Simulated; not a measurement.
## Single-point calculation of TiC

The run: single-point calculation of TiC (Fm-3m, 2 atoms in the cell). Method and program: DFT, LDA, PAW with the program's default frozen-core files, scalar-relativistic; levels and slopes on a fine mesh, independent-particle optical spectra, no spin polarisation.

The structure derives from an entry of the Crystallography Open Database. It belongs to a series of runs on one base structure; here: PAW files in place of LAPW.

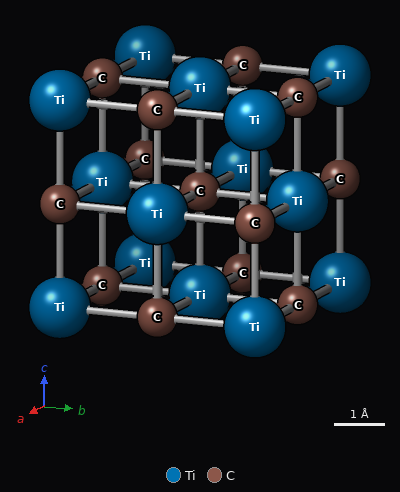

Figure 1. The structure (ball-and-stick view of the cell 4 times as large as that of the calculation, set on its symmetry axes, seen slightly off an axis). Near neighbours in the crystal (not all of them lie inside the picture): Ti has 6 C at 2.13 Å; C has 6 Ti at 2.13 Å.

### The input
```yaml
crystal:
  lattice:
    - [0.0, 2.13047666157, 2.13047666157]
    - [2.13047666157, 0.0, 2.13047666157]
    - [2.13047666157, 2.13047666157, 0.0]
  atoms:
    - { symbol: Ti, position: [0.0, 0.0, 0.0] }
    - { symbol: C, position: [0.5, 0.5, 0.5] }
kpoints:
  mp_grid: { grid: [12, 12, 12] }
scf:
  occupations: { method: fermi_dirac, width: 0.1 }
hamiltonian:
  xc: lda
  pseudopotentials: { kind: paw }
output:
  forces: true
  stress: true
  eigenvalues: true
  eigenstates:
    nscf_kmesh: { grid: [24, 24, 24] }
    de_dk: true
    e_range: [-14, 14]
  optics:
    e_range: [0, 30]
    de: 0.2
    sigma: 0.15
    bands: { spectra_wanted_up_to: 30 }
    nscf_kmesh: { grid: [24, 24, 24] }
    drude_damping: 0.05
checkpoint:
  write: ck
  write_wavefunctions: false
```

Launched with:
```bash
dft run input.yaml --threads 1 --pin off --max-ram 3072MiB --backend cpu --events-out ev --progress --plain --runs-dir out
```

### Output
```
Engine: dft, aarch64-unknown-linux-gnu
Pseudopotentials: kind: paw
Pseudopotential: Ti, paw, valence charge 12, recommended cutoff 420 eV (normal), Ti.paw
Pseudopotential: C, paw, valence charge 4, recommended cutoff 420 eV (normal), C.paw
Functional definition: SPW92
  exchange = slater_x
  correlation = pw_c
Crystal: 2 atoms, lattice volume = 19.340 Å³
Basis set: ecut = 420 eV, 339 PW (Γ)
Bands: 12, of which v1, the nominal top of the filled ones, is band 8 counted from 1 (7 counted from 0)
Symmetry: 48 space group operations
Space group: Fm-3m (ITA 225), of the structure as read, at distance tolerance 2.7e-5 Å
k-points: 72 of 1728
Non-local potential: Ti, projectors of the file, l = 0: 3, l = 1: 2, l = 2: 3, l = 3: 1
Non-local potential: C, projectors of the file, l = 0: 2, l = 1: 2, l = 2: 1
PAW form: soft (Blöchl's): semilocal exchange-correlation on the pseudo side does not see the compensation charge
PAW frozen core: Ti, regenerated for the run's functional, and the local potential with it (the file was generated under x = pbe(κ = 0.804, μ = 0.2195149727645171), c = pbe(β = 0.06672455060314922))
PAW frozen core: C, regenerated for the run's functional, and the local potential with it (the file was generated under x = pbe(κ = 0.804, μ = 0.2195149727645171), c = pbe(β = 0.06672455060314922))
PAW one-centre angular grid: Ti, 590 points (default); XC on 64 Gauss nodes
PAW one-centre angular grid: C, 110 points (default); XC on 64 Gauss nodes
Initial density: superposition of atomic densities (neutral atoms: chi_scale 0, normalization atom), corrected by the library's trained network
Initial wavefunctions: pseudopotential atomic-orbital guess
Functional: x = slater, c = lda
SCF iter   1: F=—  HF=-2695.186670 eV  |F-HF|=—  |Δ(HF+E_count)|=         —  Δρ=1.03e-2  dr2=2.45e-2  ethr=1.77e-3  ⟨swp⟩=4.4  Hψ=4354  notcnv=0
preconditioner: auto → none  [metal: Δε(μ)=0.138 eV  Ē_g=8.073 eV  σ=0.100 eV  W_gap=0.33  n_scr=8 (ndim 8)  ℏωp=23.9 eV  f_vac=0.000  D(μ)=0.29/eV (n_scr^D=0)  sad-step TF]
SCF iter   2: F=—  HF=-2695.184126 eV  |F-HF|=—  |Δ(HF+E_count)|=   2.54e-3  Δρ=7.48e-3  dr2=1.40e-2  ethr=1.53e-4  ⟨swp⟩=1.0  Hψ=1440  notcnv=0
SCF iter   3: F=—  HF=-2695.181539 eV  |F-HF|=—  |Δ(HF+E_count)|=   2.59e-3  Δρ=7.78e-4  dr2=5.75e-5  ethr=8.73e-5  ⟨swp⟩=2.1  Hψ=989  notcnv=0
SCF iter   4: F=—  HF=-2695.181498 eV  |F-HF|=—  |Δ(HF+E_count)|=   4.12e-5  Δρ=1.73e-4  dr2=1.17e-6  ethr=3.59e-7  ⟨swp⟩=2.0  Hψ=1442  notcnv=0
SCF iter   5: F=—  HF=-2695.181496 eV  |F-HF|=—  |Δ(HF+E_count)|=   2.25e-6  Δρ=1.71e-5  dr2=1.97e-8  ethr=7.32e-9  ⟨swp⟩=2.6  Hψ=1366  notcnv=0
SCF iter   6: F=—  HF=-2695.181496 eV  |F-HF|=—  |Δ(HF+E_count)|=  5.59e-10  Δρ=6.73e-7  dr2=2.06e-11  ethr=1.23e-10  ⟨swp⟩=2.0  Hψ=970  notcnv=0
SCF iter   7: F=-2695.181496 eV  HF=-2695.181496 eV  |F-HF|=9.09e-13  |Δ(HF+E_count)|=  2.91e-11  Δρ=5.52e-8  dr2=5.55e-13  ethr=1.00e-12  ⟨swp⟩=5.1  Hψ=3109  notcnv=0
the search or the solves at the SCF's close seem to have found levels that the self-consistency loop had missed (the run counts 1). By its estimate they hold 2.85e-11 electrons. The energies and the density leave them out; if the run goes on with those levels, later outputs use occupations computed again with them
SCF 1 converged in 7 iterations: F = -2695.181496 eV  dr2 = 5.55e-13
  greatest PAW one-centre occupation: 0.999 electrons in one spin orbital (limit 2), on the Ti atom at site 0 (counted from 0), in its partial waves of l = 0
```

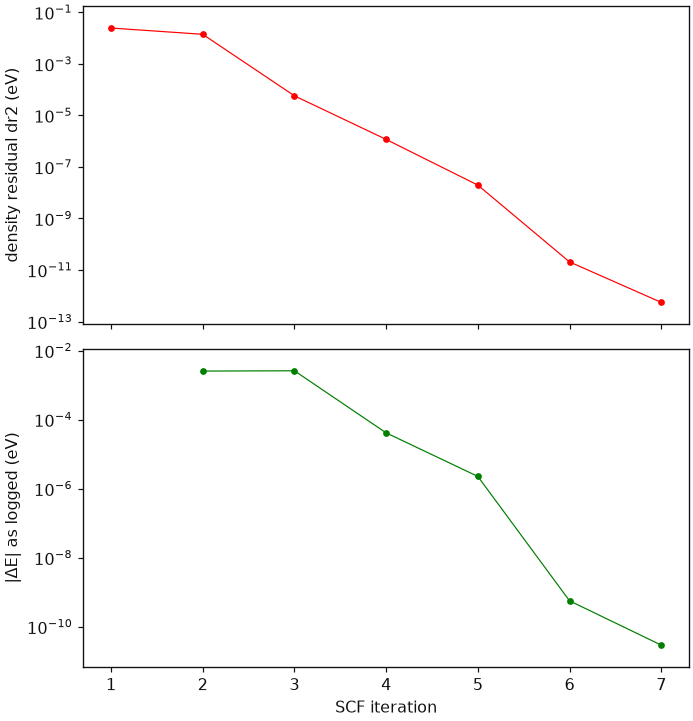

Figure 2. Convergence of the self-consistent field: density residual dr2 and size of the energy change against the SCF iteration. The residual falls at every step.

```
NSCF: frozen V_eff on 413 k-points
Optics k sum: 0 of 413 k-points
Optics k sum: 21 of 413 k-points
Optics k sum: 42 of 413 k-points
Optics k sum: 62 of 413 k-points
Optics k sum: 83 of 413 k-points
Optics k sum: 104 of 413 k-points
Optics k sum: 124 of 413 k-points
Optics k sum: 145 of 413 k-points
Optics k sum: 166 of 413 k-points
Optics k sum: 186 of 413 k-points
Optics k sum: 207 of 413 k-points
Optics k sum: 228 of 413 k-points
Optics k sum: 248 of 413 k-points
Optics k sum: 269 of 413 k-points
Optics k sum: 290 of 413 k-points
Optics k sum: 310 of 413 k-points
Optics k sum: 331 of 413 k-points
Optics k sum: 352 of 413 k-points
Optics k sum: 372 of 413 k-points
Optics k sum: 393 of 413 k-points
Optics k sum: 413 of 413 k-points
Optics k sum: 0 of 413 k-points
Optics k sum: 21 of 413 k-points
Optics k sum: 42 of 413 k-points
Optics k sum: 62 of 413 k-points
Optics k sum: 83 of 413 k-points
Optics k sum: 104 of 413 k-points
Optics k sum: 124 of 413 k-points
Optics k sum: 145 of 413 k-points
Optics k sum: 166 of 413 k-points
Optics k sum: 186 of 413 k-points
Optics k sum: 207 of 413 k-points
Optics k sum: 228 of 413 k-points
Optics k sum: 248 of 413 k-points
Optics k sum: 269 of 413 k-points
Optics k sum: 290 of 413 k-points
Optics k sum: 310 of 413 k-points
Optics k sum: 331 of 413 k-points
Optics k sum: 352 of 413 k-points
Optics k sum: 372 of 413 k-points
Optics k sum: 393 of 413 k-points
Optics k sum: 413 of 413 k-points
Optics k sum: 0 of 413 k-points
Optics k sum: 21 of 413 k-points
Optics k sum: 42 of 413 k-points
Optics k sum: 62 of 413 k-points
Optics k sum: 83 of 413 k-points
Optics k sum: 104 of 413 k-points
Optics k sum: 124 of 413 k-points
Optics k sum: 145 of 413 k-points
Optics k sum: 166 of 413 k-points
Optics k sum: 186 of 413 k-points
Optics k sum: 207 of 413 k-points
Optics k sum: 228 of 413 k-points
Optics k sum: 248 of 413 k-points
Optics k sum: 269 of 413 k-points
Optics k sum: 290 of 413 k-points
Optics k sum: 310 of 413 k-points
Optics k sum: 331 of 413 k-points
Optics k sum: 352 of 413 k-points
Optics k sum: 372 of 413 k-points
Optics k sum: 393 of 413 k-points
Optics k sum: 413 of 413 k-points
NSCF: frozen V_eff on 413 k-points
output.optics: what the bands over the 29 summed would add to eps1, eps2 and the energy-loss function is held between a lower and an upper bound (5 Lanczos steps). eps1, eps2 and their loss function (loss_summed_bands) are given on every row as the summed bands alone make them. Along an axis, on a row where the two bounds hold the loss function to about 1 % of the greater of itself and 0.5 % of |1/eps|, its cell (loss_completed) is given, with the completed eps1 and eps2 that it is formed of (a cell that is left empty reads nan in the table and null in the record). The two bounds hold it so along every axis on all 150 rows up to 30.000 eV. The run works to bound the rows up to 30.000 eV and no higher ones: a peak of the loss function over that energy may be left empty with no warning. To have the run work for it, set output.optics.bands.spectra_wanted_up_to to a higher energy. perfect_screening_sum, loss_f_sum_n_eff and, beside carriers, perfect_screening_limit are those of loss_summed_bands: over the bounded function the two sums would run over rows that are not all bounded, and lack what the bands left out lay past the top of the energy grid. Bounded is said of the bands left out alone, which are those that the basis at basis.ecutwfc holds: it says nothing of that cutoff, of the k-point mesh, of what the sum inside its cells errs by (eps2_relative_error), of the factors of all_electron_strengths, nor of how far the SCF is converged. The bands left out are taken at the k-points, and what their mean over the points' cells stands off that by is in neither bound: the run's estimate of it, which the test of a row counts in, is 0.02 % of |eps| at the most among the values given; where the mean stood off by over 0.5 % the points' spread read 0.1 to 3 times that
SCF converged after 7 iterations
Free energy (F): -2695.181496 eV
Harris-Foulkes:  -2695.181496 eV  (|F-HF|=9.09e-13)
Internal energy: -2695.171720 eV  (E = F + TS)
E sigma→0 (E₀):  -2695.176608 eV
Entropy (-TS):   -0.009776 eV (-4.888 meV/atom)
Fermi energy:    15.236412 eV
--- Per-component energies (eV) ---
  E_band       = -98.745812
  E_kinetic    = 364.949696
  E_local      = -750.618156  (includes V_loc(G=0)·N_el)
  E_nonlocal   = 37.161929
  E_hartree    = 305.826626
  E_xc         = -147.109304
  E_vxc        = -184.546042  (∫ρ·V_xc dr)
  E_paw        = -1089.460199  (= ΣΔE_a)
  E_vpaw       = -177.346579  (= ΣTr[D̂ρ^β])
  E_aug_tail   = 0.000102  (compensation charges beyond the density's cutoff)
  E_ewald      = -1416.311197
  E_core_change = 0.388783  (= ΣΔE_core)
  E_smearing   = -0.009776  (= −TS)
  E_closure    = -0.000000  (closes the sum)
  Σ components = -2695.181496   (vs F -2695.181496, Δ=0.00e0)
--- Forces (eV/Å), atoms counted from 1 ---
  atom   1  Ti    -0.00000000    -0.00000000    -0.00000000
  atom   2  C      0.00000000    -0.00000000     0.00000000
  max |Σ_I F_I| component: 6.84e-30 eV/Å
--- Stress (GPa, compression-positive) ---
       -0.001069       0.000000      -0.000000
        0.000000      -0.001069      -0.000000
       -0.000000       0.000000      -0.001069
  P = ⅓ Tr σ = -0.0011 GPa (-0.011 kbar)
--- Band table (eV; the first three rows and the last of 72) ---
  k-point 0: bands = ["-40.5879", "-16.8964", "-16.8964", "-16.8964", "2.7868", "15.8903", "15.8903", "15.8903", "16.9882", "16.9882", "16.9882", "17.0665"]
  k-point 1: bands = ["-40.5815", "-16.9396", "-16.9003", "-16.9003", "2.9555", "15.1718", "15.4710", "15.4710", "16.2575", "16.2575", "17.3595", "18.4613"]
  k-point 2: bands = ["-40.5639", "-17.0561", "-16.9109", "-16.9109", "3.4417", "13.8660", "14.3782", "14.3782", "16.5414", "16.5414", "17.8065", "19.9678"]
  k-point 71: bands = ["-40.4593", "-17.2720", "-17.2720", "-17.1137", "5.7851", "12.0286", "12.0286", "12.4255", "18.1676", "18.1676", "18.9711", "20.8136"]
--- Fermi surface from the table of eigenstates, both spin states counted (twice the sheets' area in a run without spin) ---
  How far the three rows differ hints at the mesh's error and does not bound it.
  reading                E - E_F (eV)   area (Å⁻²)  resistivity times mean free path along x, y, z (Ω·m²), under one mean free path over the surface
  by tetrahedra                0.0083       12.063  2.5344e-15  2.5344e-15  2.5344e-15
  by the states' slopes       -0.0039       13.584  2.2506e-15  2.2506e-15  2.2506e-15
  on every second point        0.0405        9.745  3.1371e-15  3.1371e-15  3.1371e-15
```

### Summary

- outcome: converged
- space group (tolerance 0.01 Å): Fm-3m (225)
- electrons treated: 16
- free energy: −2695.1815 eV
- Fermi energy: 15.236 eV
- pressure: 0.00 GPa
- largest force (length of the vector): under 0.001 eV/Å
- hardware: 1 thread of Arm Neoverse V1, 24 GiB of memory available, shared host
- wall time: 76 s
- peak memory: 1.1 GiB

Notes on the run: the optical spectrum is taken on partly filled bands.
